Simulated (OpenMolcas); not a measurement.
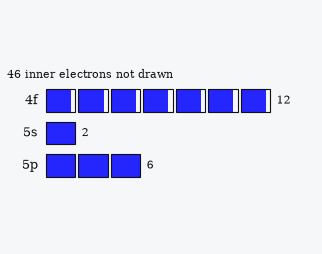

The outer shells of the leading configuration of the lowest level: a box for each of the 2l + 1 orbitals, shaded by the share of the shell that is filled, with the electron count at the right.

**Run report: Tm³⁺, multiconfigurational calculation (part 1 of 2)**

Tm³⁺, among 8 point charges of −2 e at 3.04 Å, hexagonal bipyramid (D6h), axial distortion 0.91, whose field is part of the energies. Computed at this level: state-averaged CASSCF, active space 12 electrons in the shell 4f, basis ANO-RCC-VDZP, DKH2 scalar Hamiltonian, spin-orbit coupling by RASSI with atomic mean-field integrals (OpenMolcas).

**Results in brief**

- outcome: converged
- energy of the lowest spin-free term: −13561.93598 hartree
- energy of the lowest spin-orbit level: −13561.96807 hartree
- largest spread among components of a term: 0.1 cm⁻¹
- hardware: 1 thread of Arm Neoverse V1, 24 GiB of memory available, shared host
- wall time: 10 s

**Notes**

Without dynamic correlation the splittings between terms come out too large, often by 20 to 50 %. Caveats: point charges have no covalency.

**Input**
```
&GATEWAY
Coord
1

Tm 0.0 0.0 0.0
Basis=ANO-RCC-VDZP
Group=XYZ
NoMove
AngMom=0.0 0.0 0.0
AMFI
XField
4 Angstrom 0
3.040000 0.000000 0.000000 -2.000000
1.520000 2.632717 0.000000 -2.000000
1.520000 -2.632717 0.000000 -2.000000
0.000000 0.000000 2.766400 -2.000000
&SEWARD
&RASSCF
FileOrb=start.orb
Symmetry=1
Spin=3
nActEl=12 0 0
Inactive=15 12
Ras2=0 7
CIRoot=21 21 1
SDav=21
CIMx=300
Iter=120 100
PrWF=0.3
OrbListing=Nothing
MaxOrb=0
>>> COPY $Project.JobIph JOB001
&RASSCF
FileOrb=start.orb
Symmetry=1
Spin=1
nActEl=12 0 0
Inactive=15 12
Ras2=0 7
CIRoot=28 28 1
SDav=28
CIMx=300
Iter=120 100
PrWF=0.3
OrbListing=Nothing
MaxOrb=0
CIOnly
>>> COPY $Project.JobIph JOB002
&RASSI
NrOfJobIphs=2 21 27
1 2 3 4 5 6 7 8 9 10 11 12 13 14 15 16 17 18 19 20 21
1 2 3 4 5 6 7 8 9 10 11 12 13 14 15 16 17 18 19 20 21 22 23 24 25 26 27
IphNames
JOB001
JOB002
EJob
SpinOrbit
DIPRint=1.0
SOCoupling=1000.0
Subsets=2
Property=9
'ANGMOM' 1 'ANGMOM' 2 'ANGMOM' 3 'MLTPL  1' 1 'MLTPL  1' 2 'MLTPL  1' 3
'AMFI' 1 'AMFI' 2 'AMFI' 3
SOProperty=3
'ANGMOM' 1 'ANGMOM' 2 'ANGMOM' 3
```

The file start.orb holds starting orbitals from an earlier step. A driver script formed the levels outside the program, from RASSI's spin-orbit matrix and the active-space energies, averaged over the components of each term or state.

Command:
```bash
OMP_NUM_THREADS=1 MOLCAS_MEM=2252 MOLCAS_PROJECT=a pymolcas a.inp > a.log  # once for each step of the input, in one work folder
```

**Log (extracts)**
```
--- SEWARD ---
Basis set label: TM.ANO-RCC...7S6P4D2F1G.

      Electronic valence basis set:
      ------------------
      Associated Effective Charge  69.000000 au
      Associated Actual Charge     69.000000 au
      Nuclear Model: Point charge

      Shell  nPrim  nBasis  Cartesian Spherical Contaminant
         s      25       7        X
         p      22       6        X
         d      15       4                 X
         f      11       2                 X
         g       4       1                 X
                  Relativistic Douglas-Kroll-Hess integrals:
                    - DKH order of Hamiltonian: 2
                    - DKH order of Properties : 0
                  Atomic mean-field integrals
--- RASSCF ---
Wave function specifications:
      -----------------------------

      Number of closed shell electrons          54
      Number of electrons in active shells      12
      Max number of holes in RAS1 space          0
      Max nr of electrons in RAS3 space          0
      Number of inactive orbitals               27
      Number of active orbitals                  7
      Number of secondary orbitals              34
      Spin quantum number                      1.0
      State symmetry                             1
Orbital specifications:
      -----------------------

      Symmetry species                           1   2
                                                ag  au
      Frozen orbitals                            0   0
      Inactive orbitals                         15  12
      Active orbitals                            0   7
      RAS1 orbitals                              0   0
      RAS2 orbitals                              0   7
      RAS3 orbitals                              0   0
      Secondary orbitals                        21  13
      Deleted orbitals                           0   0
      Number of basis functions                 36  32
      Number of CSFs                            21
      Number of root(s) required                21
      Iter CI   SX   CI       RASSCF       Energy    max ROT     max BLB   max BLB  Level Ln srch  Step   QN
          iter iter root      energy       change     param      element    value   shift minimum  type update
 Nr of preliminary CI iterations:   1
      Total energies have been shifted. Add               -13000.00 au
        1   1    8    0  -561.73212284    0.00E+00   6.48E-02   19  32 2  4.31E-01*  0.03   0.00    SX    NO
        2   1    9    0  -561.75854827   -2.64E-02*  7.32E-02   18  31 2 -4.38E-01*  0.00   0.00    SX    NO
        3   1    8    0  -561.72386030    3.47E-02* -7.55E-02   19  32 2  5.06E-01*  0.02   0.00    SX    NO
        4   1    9    0  -561.72753534   -3.68E-03*  7.89E-02   18  31 2 -4.77E-01*  0.00   0.00    SX    NO
        5   1    8    0  -561.69330676    3.42E-02* -2.46E-02   18  31 2  5.50E-01*  0.04   0.48    LS   YES
        6   1    8    0  -561.86668029   -1.73E-01*  2.97E-02   18  31 2  2.17E-01*  0.00   1.66    SX   YES
        7   1    9    0  -561.87848797   -1.18E-02*  2.50E-02   18  31 2 -1.69E-01*  0.00   0.55    SX   YES
        8   1    8    0  -561.88234547   -3.86E-03* -2.27E-02   18  31 2  1.55E-01*  0.00   0.53    SX   YES
        9   1    9    0  -561.88535666   -3.01E-03* -2.11E-02   18  31 2 -1.38E-01*  0.00   0.52    SX   YES
       10   1    8    0  -561.88648534   -1.13E-03* -2.01E-02   18  31 2  1.35E-01*  0.00   0.51    SX   YES
       11   1    8    0  -561.88783927   -1.35E-03* -1.94E-02   18  31 2 -1.26E-01*  0.00   0.51    SX   YES
       12   1    8    0  -561.88823087   -3.92E-04*  1.88E-02   18  31 2  1.25E-01*  0.00   0.51    SX   YES
       13   1    8    0  -561.88900643   -7.76E-04*  1.85E-02   18  31 2 -1.19E-01*  0.00   0.51    SX   YES
       14   1    8    0  -561.88910690   -1.00E-04* -1.82E-02   18  31 2  1.20E-01*  0.00   0.50    SX   YES
       15   1    8    0  -561.88962347   -5.17E-04*  1.79E-02   18  31 2 -1.15E-01*  0.00   0.51    SX   YES
       16   1    8    0  -561.88958579    3.77E-05* -1.28E-02   18  31 2  1.17E-01*  0.00   0.50    SX   YES
       17   1    8    0  -561.89739140   -7.81E-03*  3.88E-03   18  31 2 -5.00E-02*  0.00   0.70    QN   YES
       18   1    6    0  -561.89918200   -1.79E-03* -3.05E-05   10  23 2  1.70E-04*  0.00   1.00    QN   YES
       19   1    4    0  -561.89918204   -3.83E-08* -4.56E-06   12  25 2  2.33E-05   0.00   1.15    QN   YES
       20   1    3    0  -561.89918204   -6.57E-10   1.68E-07   16  25 2  6.86E-07   0.00   1.01    QN   YES
      Convergence after 20 iterations
       21   1    3    0  -561.89918204   -6.73E-11   1.68E-07   16  25 2  1.60E-07   0.00   1.01    QN   YES
      Natural orbitals and occupation numbers for root  1
      sym 2:   1.534949   1.998088   1.466963   1.998088   1.534949   2.000000   1.466963
      Natural orbitals and occupation numbers for root  2
      sym 2:   1.534949   1.998088   1.534949   2.000000   1.466963   1.998088   1.466963
      Natural orbitals and occupation numbers for root  3
      sym 2:   1.510119   1.490003   1.510119   1.999878   2.000000   1.999878   1.490003
::    RASSCF root number  1 Total energy: -13561.93597755
::    RASSCF root number  2 Total energy: -13561.93597755
::    RASSCF root number  3 Total energy: -13561.93580633
::    RASSCF root number  4 Total energy: -13561.93580633
::    RASSCF root number  5 Total energy: -13561.93574258
::    RASSCF root number  6 Total energy: -13561.93563641
::    RASSCF root number  7 Total energy: -13561.93515505
::    RASSCF root number  8 Total energy: -13561.93515505
::    RASSCF root number  9 Total energy: -13561.93470029
::    RASSCF root number 10 Total energy: -13561.93470029
::    RASSCF root number 11 Total energy: -13561.93452557
::    RASSCF root number 12 Total energy: -13561.89934153
::    RASSCF root number 13 Total energy: -13561.89934153
::    RASSCF root number 14 Total energy: -13561.89931240
::    RASSCF root number 15 Total energy: -13561.89931240
::    RASSCF root number 16 Total energy: -13561.89929165
::    RASSCF root number 17 Total energy: -13561.89883501
::    RASSCF root number 18 Total energy: -13561.89878899
::    RASSCF root number 19 Total energy: -13561.76731321
::    RASSCF root number 20 Total energy: -13561.76605156
::    RASSCF root number 21 Total energy: -13561.76605155
--- RASSCF ---
Wave function specifications:
      -----------------------------

      Number of closed shell electrons          54
      Number of electrons in active shells      12
      Max number of holes in RAS1 space          0
      Max nr of electrons in RAS3 space          0
      Number of inactive orbitals               27
      Number of active orbitals                  7
      Number of secondary orbitals              34
      Spin quantum number                      0.0
      State symmetry                             1
Orbital specifications:
      -----------------------

      Symmetry species                           1   2
                                                ag  au
      Frozen orbitals                            0   0
      Inactive orbitals                         15  12
      Active orbitals                            0   7
      RAS1 orbitals                              0   0
      RAS2 orbitals                              0   7
      RAS3 orbitals                              0   0
      Secondary orbitals                        21  13
      Deleted orbitals                           0   0
      Number of basis functions                 36  32
      Number of CSFs                            28
      Number of root(s) required                28
      Iter CI   SX   CI       RASSCF       Energy    max ROT     max BLB   max BLB  Level Ln srch  Step   QN
          iter iter root      energy       change     param      element    value   shift minimum  type update
 Nr of preliminary CI iterations:   1
        1   1    0    0-13561.81418552    0.00E+00   0.00E+00   17  30 2 -8.04E-03*  0.00   0.00    SX    NO
      Natural orbitals and occupation numbers for root  1
      sym 2:   2.000000   1.911299   1.911299   1.177402   1.911299   1.911299   1.177402
      Natural orbitals and occupation numbers for root  2
      sym 2:   1.177753   1.911124   1.911124   1.177753   1.911124   1.911124   2.000000
      Natural orbitals and occupation numbers for root  3
      sym 2:   1.272466   1.996613   1.877863   1.971871   1.120757   1.948963   1.811467
::    RASSCF root number  1 Total energy: -13561.89495825
::    RASSCF root number  2 Total energy: -13561.89483760
::    RASSCF root number  3 Total energy: -13561.89451376
::    RASSCF root number  4 Total energy: -13561.89451376
::    RASSCF root number  5 Total energy: -13561.89398672
::    RASSCF root number  6 Total energy: -13561.89398672
::    RASSCF root number  7 Total energy: -13561.89394917
::    RASSCF root number  8 Total energy: -13561.89394917
::    RASSCF root number  9 Total energy: -13561.89371665
::    RASSCF root number 10 Total energy: -13561.80882445
::    RASSCF root number 11 Total energy: -13561.80780052
::    RASSCF root number 12 Total energy: -13561.80780052
::    RASSCF root number 13 Total energy: -13561.80743373
::    RASSCF root number 14 Total energy: -13561.80743373
::    RASSCF root number 15 Total energy: -13561.78265455
::    RASSCF root number 16 Total energy: -13561.78265414
::    RASSCF root number 17 Total energy: -13561.78121735
::    RASSCF root number 18 Total energy: -13561.78121735
::    RASSCF root number 19 Total energy: -13561.78048899
::    RASSCF root number 20 Total energy: -13561.78048899
::    RASSCF root number 21 Total energy: -13561.78026651
::    RASSCF root number 22 Total energy: -13561.78024064
::    RASSCF root number 23 Total energy: -13561.78024064
::    RASSCF root number 24 Total energy: -13561.78023278
::    RASSCF root number 25 Total energy: -13561.78020993
::    RASSCF root number 26 Total energy: -13561.78019333
::    RASSCF root number 27 Total energy: -13561.78019333
::    RASSCF root number 28 Total energy: -13561.55919140
```

(Continued in part 2.)
